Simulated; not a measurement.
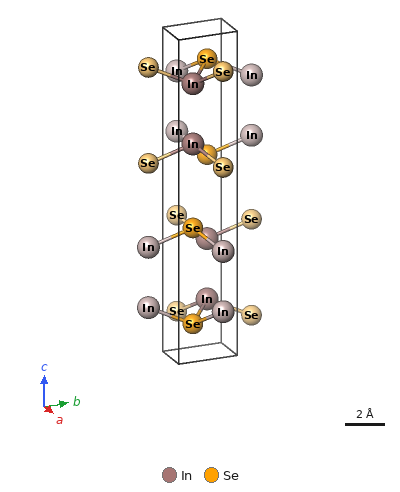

Fig. 1: The input geometry (ball-and-stick view of the cell of the calculation, seen slightly off an axis; neighbours outside the cell are drawn fainter). Near neighbours in the crystal (not all of them lie inside the picture): In has 3 Se at 2.52 Å; Se has 3 In at 2.52 Å.

## Single-point calculation of InSe (charge −0.5)

InSe (P6₃/mmc, 8 atoms in the cell, total charge −0.5), computed with DFT PBE, scalar-relativistic, plane waves, PAW, no spin polarisation.

The structure derives from an entry of the Crystallography Open Database. Figures and captions count atoms from 1; the log counts them from 0 in places.

### Input
```yaml
crystal:
  lattice:
    - [4.05, 0.0, 0.0]
    - [-2.025, 3.5074028853, 0.0]
    - [0.0, 0.0, 16.93]
  atoms:
    - { symbol: In, position: [0.3333333333, 0.6666666667, 0.157] }
    - { symbol: In, position: [0.6666666667, 0.3333333333, 0.657] }
    - { symbol: In, position: [0.3333333333, 0.6666666667, 0.343] }
    - { symbol: In, position: [0.6666666667, 0.3333333333, 0.843] }
    - { symbol: Se, position: [0.3333333333, 0.6666666667, 0.602] }
    - { symbol: Se, position: [0.6666666667, 0.3333333333, 0.102] }
    - { symbol: Se, position: [0.3333333333, 0.6666666667, 0.898] }
    - { symbol: Se, position: [0.6666666667, 0.3333333333, 0.398] }
total_charge: -0.5
basis:
  ecutwfc: 500
  fft_grid_basis: typed
kpoints:
  mp_grid: { grid: [9, 9, 2] }
hamiltonian:
  xc: pbe
  pseudopotentials: { kind: paw }
scf:
  occupations: { method: gaussian, width: 0.05 }
output:
  forces: true
  stress: true
  eigenvalues: true
  bader: true
  write_density: true
  volumetric_format: npy
```

Command:
```bash
dft run input.yaml --threads 2 --pin off --max-ram 4096MiB --backend cpu --events-out ev --progress --plain --runs-dir out
```

### Log
```
Engine: dft, aarch64-unknown-linux-gnu
Pseudopotentials: kind: paw
Pseudopotential: In, paw, valence charge 13, recommended cutoff 420 eV (normal), In.paw
Pseudopotential: Se, paw, valence charge 16, recommended cutoff 420 eV (normal), Se.paw
Functional definition: PBE
  parameter kappa = 0.804
  parameter beta = 0.06672455060314922
  exchange = pbe_x(kappa = kappa, mu = beta*pi^2/3)
  correlation = pbe_c(beta = beta)
Crystal: 8 atoms, lattice volume = 240.490 Å³
Basis set: ecut = 500 eV, 6163 PW (Γ), exchange–correlation on 60×60×250 points (8 copies of the dense FFT grid, shifted against one another)
Bands: 70, of which v1, the nominal top of the filled ones, is band 58 counted from 1 (57 counted from 0)
Symmetry: 24 space group operations
Space group: P63/mmc (ITA 194), of the structure as read, at distance tolerance 6.2e-5 Å
k-points: 24 of 162
Non-local potential: In, projectors of the file, l = 0: 2, l = 1: 2, l = 2: 2, l = 3: 2
Non-local potential: Se, projectors of the file, l = 0: 2, l = 1: 2, l = 2: 3, l = 3: 1
PAW form: soft (Blöchl's): semilocal exchange-correlation on the pseudo side does not see the compensation charge
PAW one-centre angular grid: In, 590 points (default); XC on 64 Gauss nodes
PAW one-centre angular grid: Se, 590 points (default); XC on 64 Gauss nodes
Initial density: superposition of atomic densities (neutral atoms scaled as one to the charged cell's electrons: chi_scale 0, normalization atom), corrected by the library's trained network
Initial wavefunctions: pseudopotential atomic-orbital guess
Functional: x = pbe(κ = 0.804, μ = 0.2195149727645171), c = pbe(β = 0.06672455060314922)
SCF iter   1: F=—  HF=-44266.094976 eV  |F-HF|=—  |Δ(HF+E_count)|=         —  Δρ=1.19e-2  dr2=4.72e-1  ethr=1.77e-3  ⟨swp⟩=6.4  Hψ=6797  notcnv=0  defer=5
preconditioner: auto → LDOS  [insulator: Δε(μ)=0.094 eV  Ē_g=13.984 eV  σ=0.050 eV  W_gap=0.82  n_scr=66 (ndim 8)  ℏωp=20.9 eV  f_vac=0.140  D(μ)=1.11/eV (n_scr^D=4)  ε∞_Penn≈3.2  β→1.0]
SCF iter   2: F=—  HF=-44266.053745 eV  |F-HF|=—  |Δ(HF+E_count)|=   4.12e-2  Δρ=1.00e-2  dr2=5.41e-1  ethr=4.05e-4  ⟨swp⟩=4.2  Hψ=3519  notcnv=0  defer=145
SCF iter   3: F=—  HF=-44265.899403 eV  |F-HF|=—  |Δ(HF+E_count)|=   1.54e-1  Δρ=1.63e-3  dr2=1.35e-2  ethr=4.05e-4  ⟨swp⟩=3.0  Hψ=2718  notcnv=0  defer=145
SCF iter   4: F=—  HF=-44265.896417 eV  |F-HF|=—  |Δ(HF+E_count)|=   2.99e-3  Δρ=3.91e-4  dr2=6.62e-4  ethr=1.16e-5  ⟨swp⟩=2.1  Hψ=3151  notcnv=0  defer=119
automatic band count: iteration 4 solves 69 bands in place of 70: the levels show a gap, and the empty bands left out lie too high to hold charge; the band table lists the bands solved (type scf.n_extra_bands for more)
SCF iter   5: F=—  HF=-44265.896442 eV  |F-HF|=—  |Δ(HF+E_count)|=   2.41e-5  Δρ=1.44e-4  dr2=5.65e-5  ethr=5.68e-7  ⟨swp⟩=2.0  Hψ=2462  notcnv=0  defer=119
SCF iter   6: F=—  HF=-44265.896507 eV  |F-HF|=—  |Δ(HF+E_count)|=   6.51e-5  Δρ=3.75e-5  dr2=4.39e-6  ethr=4.85e-8  ⟨swp⟩=2.0  Hψ=2495  notcnv=0  defer=119
SCF iter   7: F=—  HF=-44265.896511 eV  |F-HF|=—  |Δ(HF+E_count)|=   4.37e-6  Δρ=6.53e-6  dr2=1.43e-7  ethr=3.77e-9  ⟨swp⟩=2.0  Hψ=2465  notcnv=0  defer=119
SCF iter   8: F=-44265.896511 eV  HF=-44265.896511 eV  |F-HF|=1.11e-8  |Δ(HF+E_count)|=   1.42e-7  Δρ=2.19e-6  dr2=1.29e-8  ethr=8.58e-11  ⟨swp⟩=10.4  Hψ=7188  notcnv=0
SCF 1 converged in 8 iterations: F = -44265.896511 eV  dr2 = 1.29e-8
  greatest PAW one-centre occupation: 1.000 electrons in one spin orbital (limit 2), on the Se atom at site 6 (counted from 0), in its partial waves of l = 2
```

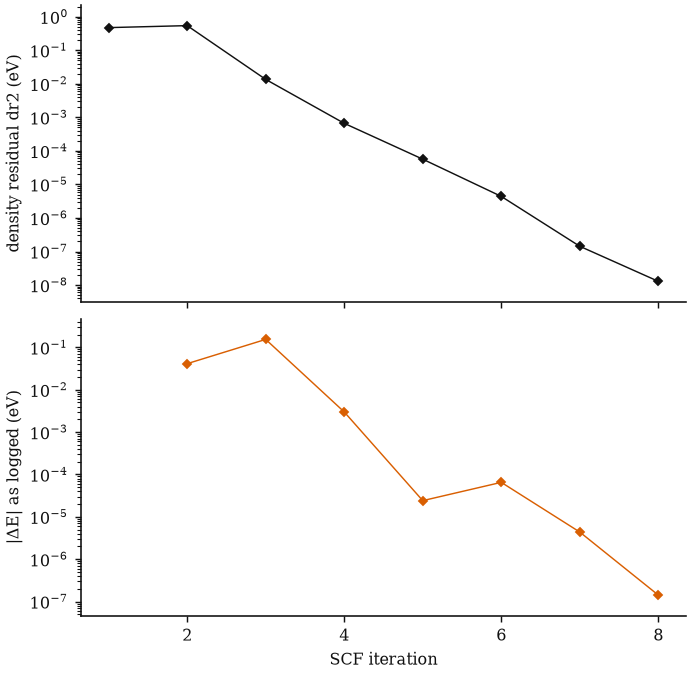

Fig. 2: Convergence of the self-consistent field: density residual dr2 and size of the energy change against the SCF iteration. The residual falls almost steadily, with no more than small rises.

```
SCF converged after 8 iterations
Free energy (F): -44265.896511 eV
Harris-Foulkes:  -44265.896511 eV  (|F-HF|=1.11e-8)
Internal energy: -44265.895419 eV  (E = F + TS)
E sigma→0 (E₀):  -44265.895965 eV
Entropy (-TS):   -0.001092 eV (-0.137 meV/atom)
Fermi energy:    8.492451 eV
--- Per-component energies (eV) ---
  E_band       = -1869.087336
  E_kinetic    = 1463.173533
  E_local      = -16632.805193  (includes V_loc(G=0)·N_el)
  E_nonlocal   = -915.636243
  E_hartree    = 7675.034737
  E_xc         = -1287.338330
  E_vxc        = -801.761729  (∫ρ·V_xc dr)
  E_paw        = -24262.143653  (= ΣΔE_a)
  E_vpaw       = -332.126358  (= ΣTr[D̂ρ^β])
  E_aug_tail   = -0.000813  (compensation charges beyond the density's cutoff)
  E_ewald      = -10306.179457
  E_smearing   = -0.001092  (= −TS)
  E_closure    = 0.000000  (closes the sum)
  E_deformation_potential = -6.203606  (in the stress; not in F)
  Σ components = -44265.896511   (vs F -44265.896511, Δ=0.00e0)
--- Forces (eV/Å), atoms counted from 1 ---
  atom   1  In     0.00000000    -0.00000000     2.77538814
  atom   2  In    -0.00000000     0.00000000     2.77538814
  atom   3  In     0.00000000    -0.00000000    -2.77538814
  atom   4  In    -0.00000000     0.00000000    -2.77538814
  atom   5  Se    -0.00000000    -0.00000000    -1.94034002
  atom   6  Se     0.00000000     0.00000000    -1.94034002
  atom   7  Se     0.00000000    -0.00000000     1.94034002
  atom   8  Se     0.00000000     0.00000000     1.94034002
  max |Σ_I F_I| component: 4.44e-16 eV/Å
--- Stress (GPa, compression-positive) ---
       11.680126       0.000000       0.000000
        0.000000      11.680126       0.000000
        0.000000       0.000000       1.967305
  P = ⅓ Tr σ = 8.4425 GPa (84.425 kbar)
--- Band table (eV; the first three rows and the last of 24) ---
  k-point 0: bands = ["-40.6415", "-40.6415", "-40.6415", "-40.6415", "-40.6415", "-40.6415", "-40.6415", "-40.6415", "-40.5495", "-40.5495", "-40.5495", "-40.5495", "-40.5494", "-40.5494", "-40.5494", "-40.5494", "-40.5192", "-40.5192", "-40.5191", "-40.5191", "-7.8692", "-7.8574", "-7.7697", "-7.7512", "-7.6784", "-7.6784", "-7.6780", "-7.6780", "-7.6590", "-7.6590", "-7.6587", "-7.6587", "-7.4754", "-7.4754", "-7.4752", "-7.4752", "-7.4035", "-7.4035", "-7.4033", "-7.4033", "-6.7106", "-6.5779", "-6.5306", "-6.3957", "1.5581", "1.9046", "3.0618", "3.7761", "5.0789", "5.0789", "5.1390", "5.1390", "5.1793", "5.1793", "5.2411", "5.2411", "5.9942", "7.0060", "7.3191", "7.8100", "8.5773", "8.9364", "11.1392", "11.1392", "11.2873", "11.2873", "11.7955", "11.7955", "11.9957"]
  k-point 1: bands = ["-40.6415", "-40.6415", "-40.6415", "-40.6415", "-40.6415", "-40.6415", "-40.6415", "-40.6415", "-40.5495", "-40.5495", "-40.5495", "-40.5495", "-40.5494", "-40.5494", "-40.5494", "-40.5494", "-40.5192", "-40.5192", "-40.5191", "-40.5191", "-7.8638", "-7.8638", "-7.7600", "-7.7600", "-7.6782", "-7.6782", "-7.6782", "-7.6782", "-7.6589", "-7.6589", "-7.6589", "-7.6589", "-7.4753", "-7.4753", "-7.4753", "-7.4753", "-7.4034", "-7.4034", "-7.4034", "-7.4034", "-6.6660", "-6.6660", "-6.4413", "-6.4413", "1.7040", "1.7040", "3.4236", "3.4236", "5.1005", "5.1005", "5.1005", "5.1005", "5.2186", "5.2186", "5.2186", "5.2186", "6.4104", "6.4104", "7.6774", "7.6774", "8.7534", "8.7534", "11.2030", "11.2030", "11.2030", "11.2030", "11.9056", "11.9056", "11.9056"]
  k-point 2: bands = ["-40.6415", "-40.6415", "-40.6415", "-40.6415", "-40.6415", "-40.6415", "-40.6415", "-40.6415", "-40.5495", "-40.5495", "-40.5495", "-40.5495", "-40.5494", "-40.5494", "-40.5494", "-40.5494", "-40.5191", "-40.5191", "-40.5191", "-40.5191", "-7.9362", "-7.9235", "-7.8822", "-7.8668", "-7.6682", "-7.6678", "-7.6482", "-7.6479", "-7.6399", "-7.6395", "-7.5582", "-7.5570", "-7.4826", "-7.4822", "-7.4753", "-7.4752", "-7.4060", "-7.4059", "-7.4043", "-7.4041", "-6.5827", "-6.4546", "-6.4230", "-6.2909", "1.6130", "1.8786", "3.0797", "3.4290", "4.2821", "4.3612", "4.4857", "4.8311", "4.8984", "4.9696", "5.0119", "5.0860", "6.4649", "7.3793", "7.8558", "8.3919", "9.0651", "9.3775", "10.6892", "10.9152", "11.3838", "11.4246", "11.5578", "11.6716", "12.1515"]
  k-point 23: bands = ["-40.6415", "-40.6415", "-40.6414", "-40.6414", "-40.6414", "-40.6414", "-40.6414", "-40.6414", "-40.5495", "-40.5495", "-40.5495", "-40.5495", "-40.5495", "-40.5495", "-40.5494", "-40.5494", "-40.5190", "-40.5190", "-40.5190", "-40.5190", "-8.1985", "-8.1985", "-8.1800", "-8.1800", "-7.6113", "-7.6113", "-7.5722", "-7.5722", "-7.5280", "-7.5280", "-7.4945", "-7.4945", "-7.4935", "-7.4935", "-7.4400", "-7.4400", "-7.4280", "-7.4280", "-7.3135", "-7.3135", "-5.2229", "-5.2229", "-5.1774", "-5.1774", "0.3283", "0.3283", "0.7534", "0.7534", "2.4024", "2.4024", "2.6824", "2.6824", "4.4665", "4.4665", "4.7852", "4.7852", "6.1063", "6.1063", "9.6613", "9.6613", "9.6793", "9.6793", "11.3541", "11.3541", "11.8959", "11.8959", "12.3460", "12.3460", "12.9399"]
--- Bader charges: 8 sites ---
  site symbol  charge [e]  shift [e]
     0     In      0.6525     0.0022
     1     In      0.6526     0.0022
     2     In      0.6525     0.0022
     3     In      0.6525     0.0022
     4     Se     -0.7776     0.0022
     5     Se     -0.7775     0.0022
     6     Se     -0.7775     0.0022
     7     Se     -0.7775     0.0022
  estimated error of the sums over rays = 2.0e-4 e
```

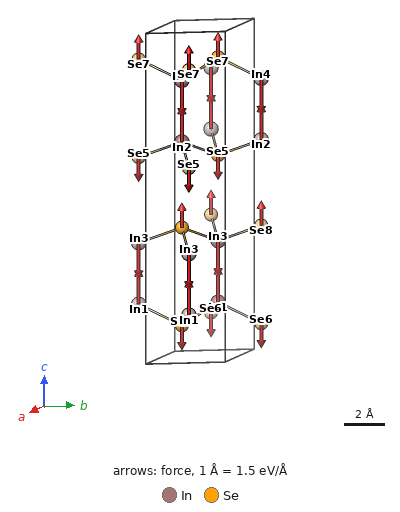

Fig. 3: Forces on the atoms as red arrows (ball-and-stick view of the cell of the calculation, seen slightly off an axis; neighbours outside the cell are drawn fainter; atoms are numbered from 1 in the order of the input). The largest act on all 4 In atoms (2.78 eV/Å); all 4 Se atoms (1.94 eV/Å). The geometry is not a stationary point of this energy.

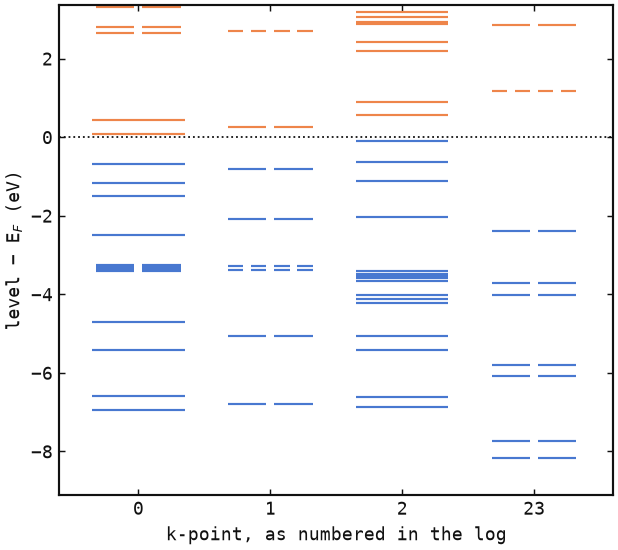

Fig. 4: Kohn–Sham levels near the Fermi level (dotted) at the few k-points that the log prints; levels within 0.02 eV of each other stand side by side. The system is metallic on the full mesh.

### Results in brief

- outcome: converged
- space group (tolerance 0.01 Å): P6₃/mmc (194)
- electrons treated: 116.500
- free energy: −44265.8965 eV
- Fermi energy: 8.492 eV
- gap on the k-point mesh: none (metallic)
- pressure: 8.44 GPa
- largest force (length of the vector): 2.775 eV/Å
- hardware: 2 threads of Arm Neoverse V1, 24 GiB of memory available, shared host
- wall time: 51 s (CPU time 1.7 min)
- peak memory: 0.79 GiB
